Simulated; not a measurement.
# Atomic motion in the optical modes of Ca₃PbO

Ca₃PbO in the cubic space group Pm3̄m. The arrows show how the atoms move in three of the vibrations at the zone centre; half a period later all arrows turn round. Modes computed with PBEsol by linear response (a plane-wave cutoff of 420 eV and 8 × 8 × 8 k-points), at the computed lattice constants.

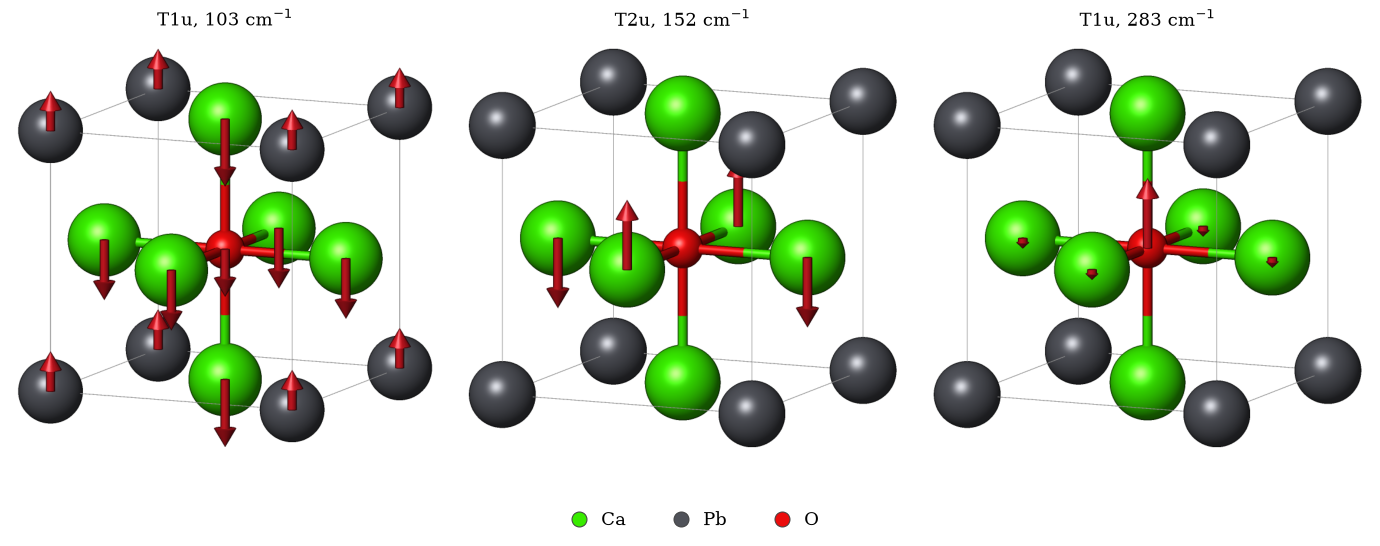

The T1u mode at 103 cm⁻¹ is threefold, so the motion can also point elsewhere; in it Ca has 56 % of the kinetic energy. The T2u mode at 152 cm⁻¹ is threefold, so the motion can also point elsewhere; in it only Ca atoms move. The T1u mode at 283 cm⁻¹ is threefold, so the motion can also point elsewhere; in it the Pb atom stays at rest and the Ca atoms and the O atom move.

Measured cost: 61 s on 4 threads of Arm Neoverse V1, shared host (DFPT phonons, PBEsol, Ca3PbO, 5 atoms, k-mesh 8×8×8, cutoff 420 eV).
